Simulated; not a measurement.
## Single-point calculation of Ta₅As₄

The run: single-point calculation of Ta₅As₄ (I4/m, 9 atoms in the cell). Method and program: DFT PBE, scalar-relativistic, plane waves, PAW, no spin polarisation.

The structure derives from an entry of the Crystallography Open Database. It belongs to a series of runs on one base structure; here: structure reported for this formula (I4/m, No. 87). Figures and captions count atoms from 1; the log counts them from 0 in places.

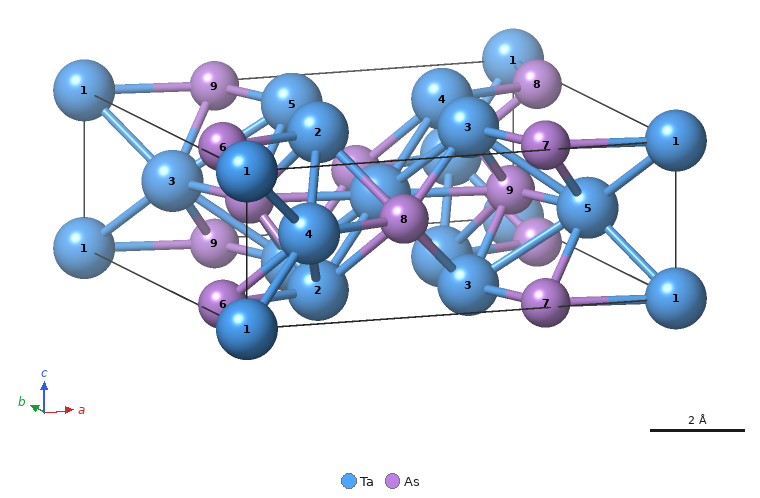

Fig. 1: The structure as given in the input (ball-and-stick view of the cell 2 times as large as that of the calculation, set on its symmetry axes, seen slightly off an axis; atoms are numbered from 1 in the order of the input).

Input:
```yaml
crystal:
  lattice:
    - [-4.89875, 4.89875, 1.7148]
    - [4.89875, -4.89875, 1.7148]
    - [4.89875, 4.89875, -1.7148]
  atoms:
    - { symbol: Ta, position: [0.0, 0.0, 0.0] }
    - { symbol: Ta, position: [0.6318, 0.305, 0.9368] }
    - { symbol: Ta, position: [0.695, 0.6318, 0.3268] }
    - { symbol: Ta, position: [0.3682, 0.695, 0.0632] }
    - { symbol: Ta, position: [0.305, 0.3682, 0.6732] }
    - { symbol: As, position: [0.716, 0.0518, 0.7678] }
    - { symbol: As, position: [0.9482, 0.716, 0.6642] }
    - { symbol: As, position: [0.284, 0.9482, 0.2322] }
    - { symbol: As, position: [0.0518, 0.284, 0.3358] }
basis:
  ecutwfc: 420
kpoints:
  mp_grid: { grid: [6, 6, 6] }
hamiltonian:
  xc: pbe
scf:
  occupations: { method: gaussian, width: 0.1 }
  lower_state_search: "off"
output:
  forces: true
  stress: true
  eigenvalues: true
```

Run as:
```bash
dft run input.yaml --threads 4 --pin off --max-ram 10240MiB --backend cpu --events-out ev --progress --plain --runs-dir out
```

What the program printed:
```
basis.fft_grid_basis auto: the FFT boxes are laid along the combinations [[1, 1, 0], [0, 1, 0], [0, 0, 1]] of the cell's own vectors, 3.430, 7.137 and 7.137 Å long. The dense box has 24×48×48 points. Along the cell's own vectors, as sized, it would have 48×48×48, 2.00 times as many. Of the 8 symmetry operations that the crystal satisfies within crystal.symmetry.tolerance (time reversal apart; of a slab, those that keep its plane) the dense box along the cell's own vectors carries 8, and the one as laid loses 6 of those. basis.fft_grid_basis: typed keeps the cell's own vectors: state it where this run's energies or levels are differenced outside the engine with another run's, or held beside a run that keeps those vectors.
Engine: dft, aarch64-unknown-linux-gnu
Pseudopotentials: kind: paw
Pseudopotential: Ta, paw, valence charge 13, recommended cutoff 420 eV (normal), Ta.paw
Pseudopotential: As, paw, valence charge 15, recommended cutoff 420 eV (normal), As.paw
Functional definition: PBE
  parameter kappa = 0.804
  parameter beta = 0.06672455060314922
  exchange = pbe_x(kappa = kappa, mu = beta*pi^2/3)
  correlation = pbe_c(beta = beta)
Crystal: 9 atoms, lattice volume = 164.605 Å³
Basis set: ecut = 420 eV, 3217 PW (Γ), FFT grids on a1+a2, a2, a3, exchange–correlation on 48×96×96 points (8 copies of the dense FFT grid, shifted against one another)
Bands: 75, of which v1, the nominal top of the filled ones, is band 63 counted from 1 (62 counted from 0)
Symmetry: 8 space group operations
Space group: I4/m (ITA 87), of the structure as read, at distance tolerance 5.5e-5 Å
k-points: 36 of 216
Non-local potential: Ta, projectors of the file, l = 0: 3, l = 1: 2, l = 2: 2, l = 3: 1
Non-local potential: As, projectors of the file, l = 0: 2, l = 1: 2, l = 2: 3, l = 3: 1
PAW form: soft (Blöchl's): semilocal exchange-correlation on the pseudo side does not see the compensation charge
PAW one-centre angular grid: Ta, 590 points (default); XC on 64 Gauss nodes
PAW one-centre angular grid: As, 590 points (default); XC on 64 Gauss nodes
Initial density: superposition of atomic densities (neutral atoms: chi_scale 0, normalization atom), corrected by the library's trained network
Initial wavefunctions: pseudopotential atomic-orbital guess
Functional: x = pbe(κ = 0.804, μ = 0.2195149727645171), c = pbe(β = 0.06672455060314922)
SCF iter   1: F=—  HF=-69090.416516 eV  |F-HF|=—  |Δ(HF+E_count)|=         —  Δρ=2.54e-3  dr2=5.39e-3  ethr=1.77e-3  ⟨swp⟩=5.9  Hψ=9913  notcnv=0
preconditioner: auto → LDOS  [metal: Δε(μ)=0.030 eV  Ē_g=6.924 eV  σ=0.100 eV  W_gap=0.17  n_scr=48 (ndim 8)  ℏωp=19.4 eV  f_vac=0.026  D(μ)=4.29/eV (n_scr^D=28)  β→1.0]
SCF iter   2: F=—  HF=-69090.419088 eV  |F-HF|=—  |Δ(HF+E_count)|=   2.57e-3  Δρ=6.23e-4  dr2=1.07e-3  ethr=4.31e-6  ⟨swp⟩=2.0  Hψ=5395  notcnv=0
SCF iter   3: F=—  HF=-69090.418883 eV  |F-HF|=—  |Δ(HF+E_count)|=   2.05e-4  Δρ=2.65e-4  dr2=2.92e-4  ethr=8.52e-7  ⟨swp⟩=2.0  Hψ=4558  notcnv=0
SCF iter   4: F=—  HF=-69090.418815 eV  |F-HF|=—  |Δ(HF+E_count)|=   6.75e-5  Δρ=1.03e-4  dr2=2.67e-5  ethr=2.34e-7  ⟨swp⟩=2.9  Hψ=4660  notcnv=0
SCF iter   5: F=—  HF=-69090.418874 eV  |F-HF|=—  |Δ(HF+E_count)|=   5.90e-5  Δρ=2.13e-5  dr2=1.52e-6  ethr=2.14e-8  ⟨swp⟩=2.6  Hψ=4306  notcnv=0
SCF iter   6: F=-69090.418874 eV  HF=-69090.418874 eV  |F-HF|=1.94e-8  |Δ(HF+E_count)|=   3.19e-7  Δρ=3.84e-6  dr2=3.12e-8  ethr=8.00e-11  ⟨swp⟩=8.4  Hψ=14014  notcnv=0
SCF 1 converged in 6 iterations: F = -69090.418874 eV  dr2 = 3.12e-8
  greatest PAW one-centre occupation: 0.999 electrons in one spin orbital (limit 2), on the Ta atom at site 0 (counted from 0), in its partial waves of l = 0
SCF converged after 6 iterations
Free energy (F): -69090.418874 eV
Harris-Foulkes:  -69090.418874 eV  (|F-HF|=1.94e-8)
Internal energy: -69090.397450 eV  (E = F + TS)
E sigma→0 (E₀):  -69090.408162 eV
Entropy (-TS):   -0.021424 eV (-2.380 meV/atom)
Fermi energy:    15.994014 eV
--- Per-component energies (eV) ---
  E_band       = -1319.047636
  E_kinetic    = 2255.661260
  E_local      = -9623.151470  (includes V_loc(G=0)·N_el)
  E_nonlocal   = -2606.834640
  E_hartree    = 4822.475966
  E_xc         = -1415.807806
  E_vxc        = -1346.445735  (∫ρ·V_xc dr)
  E_paw        = -49327.912136  (= ΣΔE_a)
  E_vpaw       = 356.774382  (= ΣTr[D̂ρ^β])
  E_aug_tail   = 0.000785  (compensation charges beyond the density's cutoff)
  E_ewald      = -13194.829410
  E_smearing   = -0.021424  (= −TS)
  E_closure    = 0.000000  (closes the sum)
  Σ components = -69090.418874   (vs F -69090.418874, Δ=0.00e0)
--- Forces (eV/Å), atoms counted from 1 ---
  atom   1  Ta     0.00000000    -0.00000000     0.00000000
  atom   2  Ta     0.06785432     0.02065213     0.00000000
  atom   3  Ta     0.02065213    -0.06785432    -0.00000000
  atom   4  Ta    -0.06785432    -0.02065213     0.00000000
  atom   5  Ta    -0.02065213     0.06785432     0.00000000
  atom   6  As    -0.02658459    -0.25433492    -0.00000000
  atom   7  As    -0.25433492     0.02658459     0.00000000
  atom   8  As     0.02658459     0.25433492     0.00000000
  atom   9  As     0.25433492    -0.02658459     0.00000000
  max |Σ_I F_I| component: 3.47e-18 eV/Å
--- Stress (GPa, compression-positive) ---
        4.807968      -0.000001       0.000000
        0.000001       4.807968       0.000000
        0.000000      -0.000000       3.217394
  P = ⅓ Tr σ = 4.2778 GPa (42.778 kbar)
--- Band table (eV; the first three rows and the last of 36) ---
  k-point 0: bands = ["-51.7641", "-51.7495", "-51.7342", "-51.7342", "-51.3252", "-19.4392", "-19.4348", "-19.4343", "-19.4343", "-19.4340", "-19.4336", "-19.4336", "-19.4306", "-19.4166", "-19.4113", "-19.4071", "-19.4071", "-19.4046", "-19.4046", "-19.4028", "-19.4006", "-19.4000", "-19.3910", "-19.3879", "-19.3879", "-18.5024", "-18.4967", "-18.4967", "-18.4133", "-18.2857", "-18.2843", "-18.2843", "-18.2764", "-18.2764", "-18.2673", "-18.2114", "-18.1763", "-17.7075", "-17.7075", "-17.6449", "2.8992", "4.5123", "4.5123", "5.1753", "9.1532", "9.9545", "10.6272", "10.6272", "12.2296", "13.2258", "13.2600", "13.4114", "13.4114", "13.8267", "13.8379", "13.8379", "14.8534", "14.8534", "14.8931", "15.3211", "15.5350", "15.5350", "15.5898", "16.5993", "17.3400", "17.4139", "18.1874", "18.8763", "18.8763", "19.1256", "19.1291", "19.1291", "19.2360", "19.4638", "19.6857"]
  k-point 1: bands = ["-51.7632", "-51.7503", "-51.7343", "-51.7342", "-51.3252", "-19.4398", "-19.4351", "-19.4350", "-19.4345", "-19.4344", "-19.4340", "-19.4328", "-19.4305", "-19.4161", "-19.4116", "-19.4069", "-19.4068", "-19.4065", "-19.4055", "-19.4005", "-19.4003", "-19.3989", "-19.3917", "-19.3879", "-19.3877", "-18.5343", "-18.4972", "-18.4764", "-18.4033", "-18.3160", "-18.3058", "-18.2843", "-18.2771", "-18.2610", "-18.2507", "-18.1779", "-18.1704", "-17.7227", "-17.7075", "-17.6465", "2.9792", "4.3535", "4.5561", "5.1440", "9.2655", "9.9548", "10.5143", "10.8743", "12.1900", "12.9764", "13.2369", "13.3588", "13.6451", "13.7781", "13.8561", "13.9137", "14.4601", "14.7361", "15.1094", "15.3241", "15.6065", "15.6124", "15.8265", "16.6871", "17.3263", "17.3291", "17.8771", "18.2333", "18.6744", "18.8149", "19.0196", "19.1505", "19.4256", "19.4899", "19.8181"]
  k-point 2: bands = ["-51.7610", "-51.7525", "-51.7344", "-51.7342", "-51.3251", "-19.4409", "-19.4360", "-19.4356", "-19.4347", "-19.4347", "-19.4346", "-19.4322", "-19.4304", "-19.4148", "-19.4124", "-19.4081", "-19.4067", "-19.4064", "-19.4063", "-19.3994", "-19.3982", "-19.3972", "-19.3931", "-19.3878", "-19.3873", "-18.5658", "-18.4978", "-18.4594", "-18.3897", "-18.3378", "-18.3375", "-18.2845", "-18.2780", "-18.2565", "-18.2205", "-18.1835", "-18.1045", "-17.7584", "-17.7075", "-17.6496", "3.2072", "3.9912", "4.6787", "5.0287", "9.5114", "10.0351", "10.2725", "11.3906", "12.1924", "12.6070", "13.0982", "13.2976", "13.6247", "13.6286", "13.8477", "14.0637", "14.4289", "14.6325", "15.1900", "15.2406", "15.8399", "15.8846", "16.0033", "16.9704", "17.1006", "17.2936", "17.3888", "17.4698", "18.3447", "18.7103", "19.0411", "19.2335", "19.2622", "19.5593", "19.7895"]
  k-point 35: bands = ["-51.7542", "-51.7542", "-51.7443", "-51.7295", "-51.3249", "-19.4425", "-19.4425", "-19.4363", "-19.4352", "-19.4342", "-19.4328", "-19.4328", "-19.4300", "-19.4130", "-19.4130", "-19.4125", "-19.4093", "-19.4003", "-19.4003", "-19.3993", "-19.3979", "-19.3979", "-19.3930", "-19.3894", "-19.3863", "-18.5623", "-18.5623", "-18.4738", "-18.3763", "-18.3516", "-18.3329", "-18.3329", "-18.2589", "-18.1917", "-18.1917", "-18.1430", "-18.0358", "-17.7803", "-17.7803", "-17.6577", "4.0182", "4.0182", "4.1666", "4.3339", "9.9450", "10.4343", "11.2306", "11.3695", "11.3695", "12.4518", "13.0155", "13.0155", "13.5839", "13.6434", "13.6695", "13.6695", "14.5203", "15.0680", "15.0680", "15.6764", "15.7432", "15.9333", "16.4089", "16.4089", "17.1621", "17.3320", "17.3320", "17.4560", "17.5422", "17.7565", "18.6591", "18.8066", "18.8066", "18.9340", "20.1197"]
```

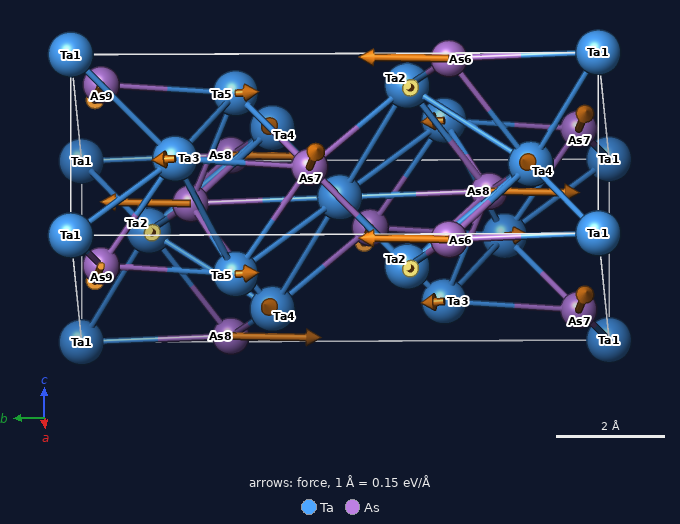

Fig. 2: Forces on the atoms as orange arrows (ball-and-stick view of the cell 2 times as large as that of the calculation, set on its symmetry axes, seen at an oblique angle; atoms are numbered from 1 in the order of the input). The largest act on all 4 As atoms (0.26 eV/Å). The geometry is not a stationary point of this energy.

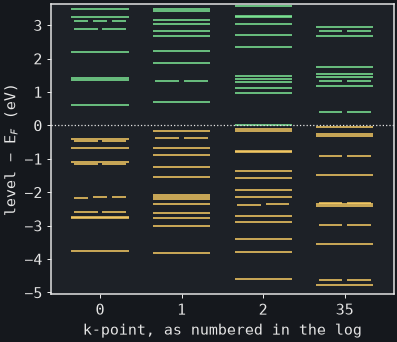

Fig. 3: Kohn–Sham levels near the Fermi level (dotted) at the few k-points that the log prints; levels within 0.02 eV of each other stand side by side. The system is metallic on the full mesh.

Summary:

- outcome: converged
- space group (tolerance 0.01 Å): I4/m (87)
- electrons treated: 125
- free energy: −69090.4189 eV
- Fermi energy: 15.994 eV
- gap on the k-point mesh: none (metallic)
- pressure: 4.28 GPa
- largest force (length of the vector): 0.256 eV/Å
- hardware: 4 threads of Arm Neoverse V1, 24 GiB of memory available, shared host
- wall time: 7.1 s (CPU time 27 s)
- peak memory: 0.77 GiB

Spin–orbit coupling is left out, which matters for Ta.
